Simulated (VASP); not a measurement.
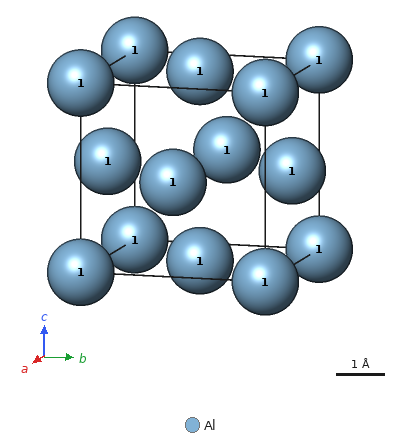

**Figure 1.** The starting structure (spheres-only view of the cell 4 times as large as that of the calculation, set on its symmetry axes, seen slightly off an axis; atoms are numbered from 1 in the order of the input).

Geometry relaxation, with input and output: Al

System: Al (Fm-3m, 1 atom in the cell).
Method: Kohn-Sham DFT of a periodic cell, PBE, VASP PAW PBE potentials, recommended, no spin polarisation (VASP 6.6.1).

The structure derives from an entry of the Crystallography Open Database.

## INCAR
```
SYSTEM = Al
  PREC = Accurate
  ENCUT = 200
  EDIFF = 1E-7
  ISMEAR = 0
  SIGMA = 0.1
  LREAL = .FALSE.
  LASPH = .TRUE.
  NELM = 60
  ALGO = Normal
  ISIF = 3
  LWAVE = .FALSE.
  LCHARG = .FALSE.
  GGA = PE
  IBRION = 2
  NSW = 80
  EDIFFG = -0.002
```

## KPOINTS
```
regular mesh
0
G
  18 18 18
  0 0 0
```

## POSCAR
```
Al
1.0
    0.0000000000      2.0248050000      2.0248050000
    2.0248050000      0.0000000000      2.0248050000
    2.0248050000      2.0248050000      0.0000000000
Al
1
Direct
    0.0000000000      0.0000000000      0.0000000000
```

Hardware: 1 thread of Intel Xeon (Sapphire Rapids), 64 GiB of memory available, shared host.

Launched with:
```bash
cat potpaw_PBE.64/Al/POTCAR > POTCAR
mpirun -np 1 vasp_std > vasp.out
```

## OSZICAR
```
N       E                     dE             d eps       ncg     rms          rms(c)
DAV:   1    -0.311730352746E+01   -0.31173E+01   -0.56288E+02  2330   0.143E+02
DAV:   2    -0.374793633562E+01   -0.63063E+00   -0.57339E+00  2710   0.159E+01
DAV:   3    -0.375047078946E+01   -0.25345E-02   -0.25330E-02  2390   0.103E+00
DAV:   4    -0.375047276130E+01   -0.19718E-05   -0.19717E-05  2690   0.285E-02
DAV:   5    -0.375047276380E+01   -0.24993E-08   -0.29374E-08  2460   0.828E-04    0.173E+00
DAV:   6    -0.373761334282E+01    0.12859E-01   -0.15137E-03  2265   0.231E-01    0.979E-01
DAV:   7    -0.372800762113E+01    0.96057E-02   -0.46132E-03  2295   0.397E-01    0.193E-01
DAV:   8    -0.372798507982E+01    0.22541E-04   -0.16302E-05  2520   0.353E-02    0.218E-02
DAV:   9    -0.372798304290E+01    0.20369E-05   -0.95242E-07  2340   0.570E-03    0.736E-04
DAV:  10    -0.372798289990E+01    0.14300E-06   -0.36130E-09  1560   0.553E-04    0.489E-04
DAV:  11    -0.372798286940E+01    0.30503E-07   -0.14157E-10  1125   0.980E-05
   1 F= -.37279829E+01 E0= -.37265488E+01  d E =-.372798E+01
       N       E                     dE             d eps       ncg     rms          rms(c)
DAV:   1    -0.372810457705E+01   -0.12168E-03   -0.17597E-03  2450   0.250E-01    0.404E-02
DAV:   2    -0.372809721048E+01    0.73666E-05   -0.11052E-05  2120   0.240E-02    0.137E-02
DAV:   3    -0.372809263334E+01    0.45771E-05   -0.13026E-06  2500   0.640E-03    0.474E-03
DAV:   4    -0.372809236196E+01    0.27138E-06   -0.23899E-07  2285   0.274E-03    0.290E-03
DAV:   5    -0.372809239388E+01   -0.31919E-07   -0.12091E-09  1080   0.288E-04
   2 F= -.37280924E+01 E0= -.37266351E+01  d E =-.109524E-03
       N       E                     dE             d eps       ncg     rms          rms(c)
DAV:   1    -0.372809435552E+01   -0.19936E-05   -0.21055E-05  2455   0.273E-02    0.439E-03
DAV:   2    -0.372809419742E+01    0.15810E-06   -0.13190E-07  1845   0.263E-03    0.151E-03
DAV:   3    -0.372809405950E+01    0.13792E-06   -0.15636E-08  1095   0.725E-04    0.466E-04
DAV:   4    -0.372809401904E+01    0.40460E-07   -0.33244E-09   985   0.366E-04
   3 F= -.37280940E+01 E0= -.37266391E+01  d E =-.111150E-03
```

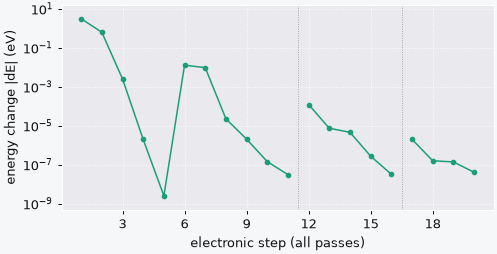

**Figure 2.** Convergence of the self-consistent field: energy change |dE| against the electronic step. Each stretch between dotted lines is the SCF of one geometry step of a relaxation. The 3 ionic steps take 4 to 11 electronic steps each. The density is held fixed in the first few steps, and dE rises again when its update begins.

## Parts of OUTCAR
```
SYSTEM = Al
   PREC = Accurate
   ENCUT = 200
   EDIFF = 1E-7
   ISMEAR = 0
   LREAL = .FALSE.
   LASPH = .TRUE.
   NELM = 60
   ISIF = 3
   GGA = PE
   IBRION = 2
   NSW = 80
   EDIFFG = -0.002

 ion  position               nearest neighbor table
   1  0.000  0.000  0.000-

  LATTYP: Found a face centered cubic cell.
 ALAT       =     4.0496100000

  Lattice vectors:

 A1 = (   0.0000000000,   2.0248050000,   2.0248050000)
 A2 = (   2.0248050000,   0.0000000000,   2.0248050000)
 A3 = (   2.0248050000,   2.0248050000,   0.0000000000)

Analysis of symmetry for initial positions (statically):
=====================================================================
 Subroutine PRICEL returns:
 Original cell was already a primitive cell.

 Routine SETGRP: Setting up the symmetry group for a
 face centered cubic supercell.

 Subroutine GETGRP returns: Found 48 space group operations
 (whereof 48 operations were pure point group operations)
 out of a pool of 48 trial point group operations.

The static configuration has the point symmetry O_h .

Analysis of symmetry for dynamics (positions and initial velocities):
=====================================================================
 Subroutine PRICEL returns:
 Original cell was already a primitive cell.

 Routine SETGRP: Setting up the symmetry group for a
 face centered cubic supercell.

 Subroutine GETGRP returns: Found 48 space group operations
 (whereof 48 operations were pure point group operations)
 out of a pool of 48 trial point group operations.

The dynamic configuration has the point symmetry O_h .

 Subroutine INISYM returns: Found 48 space group operations
 (whereof 48 operations are pure point group operations),
 and found     1 'primitive' translations

----------------------------------------------------------------------------------------

                                     Primitive cell

  volume of cell :      16.6027

  direct lattice vectors                    reciprocal lattice vectors
     0.000000000  2.024805000  2.024805000    -0.246937359  0.246937359  0.246937359
     2.024805000  0.000000000  2.024805000     0.246937359 -0.246937359  0.246937359
     2.024805000  2.024805000  0.000000000     0.246937359  0.246937359 -0.246937359

  length of vectors
     2.863506692  2.863506692  2.863506692     0.427708053  0.427708053  0.427708053

  position of ions in fractional coordinates (direct lattice)
     0.000000000  0.000000000  0.000000000

  ion indices of the primitive-cell ions
   primitive index   ion index
                 1           1

----------------------------------------------------------------------------------------

 KPOINTS: regular mesh

Automatic generation of k-mesh.
 Grid dimensions read from file:
 generate k-points for:   18   18   18

 Generating k-lattice:

  Cartesian coordinates                     Fractional coordinates (reciprocal lattice)
    -0.013718742  0.013718742  0.013718742     0.055555556  0.000000000  0.000000000
     0.013718742 -0.013718742  0.013718742     0.000000000  0.055555556  0.000000000
     0.013718742  0.013718742 -0.013718742     0.000000000  0.000000000  0.055555556

  Length of vectors
     0.023761558  0.023761558  0.023761558

  Shift w.r.t. Gamma in fractional coordinates (k-lattice)
     0.000000000  0.000000000  0.000000000

 Subroutine IBZKPT returns following result:
 ===========================================

 Found    195 irreducible k-points:

 Following reciprocal coordinates:
            Coordinates               Weight
  0.000000  0.000000  0.000000      1.000000
  0.055556  0.000000  0.000000      8.000000
  0.111111  0.000000  0.000000      8.000000
  0.166667  0.000000  0.000000      8.000000
  0.222222  0.000000  0.000000      8.000000
  0.277778  0.000000  0.000000      8.000000
  0.333333  0.000000  0.000000      8.000000
  0.388889  0.000000  0.000000      8.000000
  0.444444  0.000000  0.000000      8.000000
  0.500000  0.000000  0.000000      4.000000
  0.055556  0.055556  0.000000      6.000000
  0.111111  0.055556  0.000000     24.000000
  0.166667  0.055556  0.000000     24.000000
  0.222222  0.055556  0.000000     24.000000
  0.277778  0.055556  0.000000     24.000000
  0.333333  0.055556  0.000000     24.000000
  0.388889  0.055556  0.000000     24.000000
  0.444444  0.055556  0.000000     24.000000
  0.500000  0.055556  0.000000     24.000000
 -0.444444  0.055556  0.000000     24.000000
 -0.388889  0.055556  0.000000     24.000000
 -0.333333  0.055556  0.000000     24.000000
 -0.277778  0.055556  0.000000     24.000000
 -0.222222  0.055556  0.000000     24.000000
 [... further k-points ...]
   k-points           NKPTS =    195   k-points in BZ     NKDIM =    195   number of bands    NBANDS=      5
   number of dos      NEDOS =    301   number of ions     NIONS =      1
   total plane-waves  NPLWV =   2744
   dimension x,y,z NGX =    14 NGY =   14 NGZ =   14
   dimension x,y,z NGXF=    28 NGYF=   28 NGZF=   28
   ions per type =               1
   NGX,Y,Z   is equivalent  to a cutoff of   8.13,  8.13,  8.13 a.u.
   NGXF,Y,Z  is equivalent  to a cutoff of  16.26, 16.26, 16.26 a.u.
 SYSTEM =  Al
   PREC   = accura    normal or accurate (medium, high low for compatibility)
   ISTART =      0    job   : 0-new  1-cont  2-samecut
   ICHARG =      2    charge: 1-file 2-atom 10-const
   ISPIN  =      1    spin polarized calculation?
   LNONCOLLINEAR =      F non collinear calculations
   LSORBIT =      F    spin-orbit coupling
   LASPH  =      T    aspherical Exc in radial PAW
   ENCUT  =  200.0 eV  14.70 Ry    3.83 a.u.   3.30  3.30  3.30*2*pi/ulx,y,z
   NELM   =     60;   NELMIN=  2; NELMDL= -5     # of ELM steps
   EDIFF  = 0.1E-06   stopping-criterion for ELM
   LREAL  =      F    real-space projection
   EDIFFG = -.2E-02   stopping-criterion for IOM
   NSW    =     80    number of steps for IOM
   IBRION =      2    ionic relax: 0-MD 1-quasi-New 2-CG
   NFREE  =      1    steps in history (QN), initial steepest desc. (CG)
   ISIF   =      3    stress and relaxation
   ISYM   =      2    0-nonsym 1-usesym 2-fastsym
   POTIM  = 0.5000    time-step for ionic-motion
   TEBEG  =    0.0;   TEEND  =   0.0 temperature during run
   PSTRESS=    0.0 pullay stress
   NELECT =       3.0000    total number of electrons
   NUPDOWN=      -1.0000    fix difference up-down
   EMIN   =  10.00;   EMAX   =-10.00  energy-range for DOS
   EFERMI =   0.00;   METHOD = LEGACY
   ISMEAR =     0;   SIGMA  =   0.10  broadening in eV -4-tet -1-fermi 0-gaus
   EFERMI_NEDOS =   21; number of points for ismear=-14 and -15
   IALGO  =     38    algorithm
   IMIX   =      4    mixing-type and parameters
     AMIX     =   0.40;   BMIX     =  1.00
     AMIX_MAG =   1.60;   BMIX_MAG =  1.00
  volume/ion in A,a.u.               =      16.60       112.04
  Fermi-wavevector in a.u.,A,eV,Ry     =   0.925526  1.748991 11.654733  0.856599
  Thomas-Fermi vector in A             =   2.051390
   LORBIT       =      0    0 simple, 1 ext, 2 COOP (PROOUT), +10 PAW based schemes
   GGA     = PE    functional components
   LHFCALC =     F    Hartree Fock is set to
   AEXX    =    0.0000 exact exchange contribution
   IVDW    =     0    specifies the selected vdW correction
   LEPSILON=     F    determine dielectric tensor
   LRPA    =     F    only Hartree local field effects (RPA)
 conjugate gradient relaxation of ions
 non-spin polarized calculation
 Gauss-broadening in eV      SIGMA  =   0.10
  energy-cutoff  :      200.00
  volume of cell :       16.60
 maximum number of plane-waves:       113
 NGX is ok and might be reduce to    14
   NGX =  7   NGY =  7   NGZ =  7

--------------------------------------- Ionic step        1  -------------------------------------------

 number of electron       3.0000000 magnetization

 Free energy of the ion-electron system (eV)
  ---------------------------------------------------
  ext. energy  EPLUGINS =         0.00000000
  ---------------------------------------------------
  free energy    TOTEN  =        -3.72798287 eV

  energy without entropy =       -3.72511482  energy(sigma->0) =       -3.72654885

------------------------ aborting loop because EDIFF is reached ----------------------------------------

  FORCE on cell =-STRESS in cart. coord.  units (eV):
  Direction    XX          YY          ZZ          XY          YZ          ZX
  --------------------------------------------------------------------------------------
  -------------------------------------------------------------------------------------
  Total       -0.0412922     -0.0412922     -0.0412922     -0.0000000     -0.0000000      0.0000000
  in kB       -3.9847306     -3.9847306     -3.9847306     -0.0000000     -0.0000000      0.0000000
  external PRESSURE =      -3.9847306 kB  Pullay stress =       0.0000000 kB

 VOLUME and BASIS-vectors are now :
 -----------------------------------------------------------------------------
  energy-cutoff  :      200.00
  volume of cell :       16.60
      direct lattice vectors                 reciprocal lattice vectors
     0.000000000  2.024805000  2.024805000    -0.246937359  0.246937359  0.246937359
     2.024805000  0.000000000  2.024805000     0.246937359 -0.246937359  0.246937359
     2.024805000  2.024805000  0.000000000     0.246937359  0.246937359 -0.246937359

 POSITION                                       TOTAL-FORCE (eV/Angst)
 -----------------------------------------------------------------------------------
      0.00000      0.00000      0.00000        -0.000000     -0.000000      0.000000
 -----------------------------------------------------------------------------------
    total drift:                               -0.000000      0.000000      0.000000

  FREE ENERGIE OF THE ION-ELECTRON SYSTEM (eV)
  ---------------------------------------------------
  free  energy   TOTEN  =        -3.7279828694 eV

  energy  without entropy=       -3.7251148226  energy(sigma->0) =       -3.72654885

--------------------------------------- Ionic step        2  -------------------------------------------

 number of electron       3.0000000 magnetization

------------------------ aborting loop because EDIFF is reached ----------------------------------------

  FORCE on cell =-STRESS in cart. coord.  units (eV):
  Direction    XX          YY          ZZ          XY          YZ          ZX
  --------------------------------------------------------------------------------------
  -------------------------------------------------------------------------------------
  Total        0.0053038      0.0053038      0.0053038      0.0000000     -0.0000000     -0.0000000
  in kB        0.5148917      0.5148917      0.5148917      0.0000000     -0.0000000     -0.0000000
  external PRESSURE =       0.5148917 kB  Pullay stress =       0.0000000 kB

 VOLUME and BASIS-vectors are now :
 -----------------------------------------------------------------------------
  energy-cutoff  :      200.00
  volume of cell :       16.50
      direct lattice vectors                 reciprocal lattice vectors
    -0.000000000  2.020771497  2.020771497    -0.247430252  0.247430252  0.247430252
     2.020771497 -0.000000000  2.020771497     0.247430252 -0.247430252  0.247430252
     2.020771497  2.020771497 -0.000000000     0.247430252  0.247430252 -0.247430252

 POSITION                                       TOTAL-FORCE (eV/Angst)
 -----------------------------------------------------------------------------------
      2.02077      2.02077     -0.00000        -0.000000     -0.000000      0.000000
 -----------------------------------------------------------------------------------
    total drift:                               -0.000000     -0.000000      0.000000

  FREE ENERGIE OF THE ION-ELECTRON SYSTEM (eV)
  ---------------------------------------------------
  free  energy   TOTEN  =        -3.7280923939 eV

  energy  without entropy=       -3.7251778672  energy(sigma->0) =       -3.72663513

--------------------------------------- Ionic step        3  -------------------------------------------

 number of electron       3.0000000 magnetization

 Free energy of the ion-electron system (eV)
  ---------------------------------------------------
  ext. energy  EPLUGINS =         0.00000000
  ---------------------------------------------------
  free energy    TOTEN  =        -3.72809402 eV

  energy without entropy =       -3.72518418  energy(sigma->0) =       -3.72663910

 E-fermi :   7.9986     XC(G=0): -10.1932     alpha+bet :-14.8632

 val. band max:        7.9928133314   @ k =  -0.2778   0.2778   0.0556
 cond. band min:       8.0041743156   @ k =  -0.2778   0.5000   0.2222
 fundamental gap:      0.0113609842
 Fermi energy:         7.9986010745

 k-point     1 :       0.0000    0.0000    0.0000
  band No.  band energies     occupation
      1      -3.1341      2.00000
      2      20.7516      0.00000
      3      20.7516      0.00000
      4      20.7516      0.00000
      5      22.0969      0.00000

 k-point     2 :       0.0556    0.0000    0.0000
  band No.  band energies     occupation
      1      -3.0502      2.00000
      2      19.1729      0.00000
      3      20.4058      0.00000
      4      20.4058      0.00000
      5      22.5750      0.00000

 k-point     3 :       0.1111    0.0000    0.0000
  band No.  band energies     occupation
      1      -2.7989      2.00000
      2      16.9244      0.00000
      3      19.8666      0.00000
      4      19.8667      0.00000
      5      22.7800      0.00000

 k-point     4 :       0.1667    0.0000    0.0000
  band No.  band energies     occupation
      1      -2.3809      2.00000
      2      14.6717      0.00000
      3      19.4121      0.00000
      4      19.4121      0.00000
      5      22.6150      0.00000

 k-point     5 :       0.2222    0.0000    0.0000
  band No.  band energies     occupation
      1      -1.7978      2.00000
      2      12.5059      0.00000
      3      19.0751      0.00000
      4      19.0752      0.00000
      5      22.4564      0.00000

 [... the levels of 18 k-points are left out ...]

 k-point    24 :      -0.2222    0.0556    0.0000
  band No.  band energies     occupation
      1      -1.4933      2.00000
      2      11.8622      0.00000
      3      17.3190      0.00000
      4      20.1960      0.00000
      5      21.9689      0.00000

 [... further k-points ...]

------------------------ aborting loop because EDIFF is reached ----------------------------------------

  FORCE on cell =-STRESS in cart. coord.  units (eV):
  Direction    XX          YY          ZZ          XY          YZ          ZX
  --------------------------------------------------------------------------------------
  -------------------------------------------------------------------------------------
  Total        0.0001643      0.0001643      0.0001643      0.0000000      0.0000000     -0.0000000
  in kB        0.0159416      0.0159416      0.0159416      0.0000000      0.0000000     -0.0000000
  external PRESSURE =       0.0159416 kB  Pullay stress =       0.0000000 kB

 VOLUME and BASIS-vectors are now :
 -----------------------------------------------------------------------------
  energy-cutoff  :      200.00
  volume of cell :       16.51
      direct lattice vectors                 reciprocal lattice vectors
    -0.000000000  2.021213739  2.021213739    -0.247376114  0.247376114  0.247376114
     2.021213739 -0.000000000  2.021213739     0.247376114 -0.247376114  0.247376114
     2.021213739  2.021213739 -0.000000000     0.247376114  0.247376114 -0.247376114

 POSITION                                       TOTAL-FORCE (eV/Angst)
 -----------------------------------------------------------------------------------
      0.00000      0.00000      0.00000        -0.000000     -0.000000     -0.000000
 -----------------------------------------------------------------------------------
    total drift:                               -0.000000      0.000000     -0.000000

  FREE ENERGIE OF THE ION-ELECTRON SYSTEM (eV)
  ---------------------------------------------------
  free  energy   TOTEN  =        -3.7280940190 eV

  energy  without entropy=       -3.7251841756  energy(sigma->0) =       -3.72663910

 reached required accuracy - stopping structural energy minimisation
```

## CONTCAR
```
Al
   1.00000000000000
    -0.0000000000000000    2.0212137387675186    2.0212137387675186
     2.0212137387675186   -0.0000000000000000    2.0212137387675186
     2.0212137387675186    2.0212137387675186   -0.0000000000000000
  Al
     1
Direct
     0.0000000000000000    0.0000000000000000    0.0000000000000000

  0.00000000E+00  0.00000000E+00  0.00000000E+00
```

## Trajectory as extended XYZ (Å, eV, eV/Å), 3 frames, from step=0 to step=2
```
1
Lattice="0.0000 2.0248 2.0248 2.0248 0.0000 2.0248 2.0248 2.0248 0.0000" Properties=species:S:1:pos:R:3:forces:R:3 step=0 energy=-3.72798
Al    0.0000    0.0000    0.0000    0.0000   0.0000   0.0000
1
Lattice="-0.0000 2.0208 2.0208 2.0208 -0.0000 2.0208 2.0208 2.0208 -0.0000" Properties=species:S:1:pos:R:3:forces:R:3 step=1 energy=-3.72809
Al    2.0208    2.0208    0.0000    0.0000   0.0000   0.0000
1
Lattice="-0.0000 2.0212 2.0212 2.0212 -0.0000 2.0212 2.0212 2.0212 -0.0000" Properties=species:S:1:pos:R:3:forces:R:3 step=2 energy=-3.72809
Al    0.0000    0.0000    0.0000    0.0000   0.0000   0.0000
```

## Key numbers

| quantity | value |
| --- | --- |
| outcome | converged |
| space group (tolerance 0.01 Å) | Fm-3m (225) |
| electrons treated | 3 |
| free energy | −3.7281 eV |
| Fermi energy | 7.999 eV |
| gap on the k-point mesh | none (metallic) |
| pressure | 0.00 GPa |
| final volume | 16.51 Å³ |
| largest force (length of the vector) at the end | under 0.001 eV/Å |
| final cell | a = 2.858 Å, b = 2.858 Å, c = 2.858 Å, α = 60.00°, β = 60.00°, γ = 60.00° |
| wall time | 3.2 s |
| peak memory | 0.1 GiB |
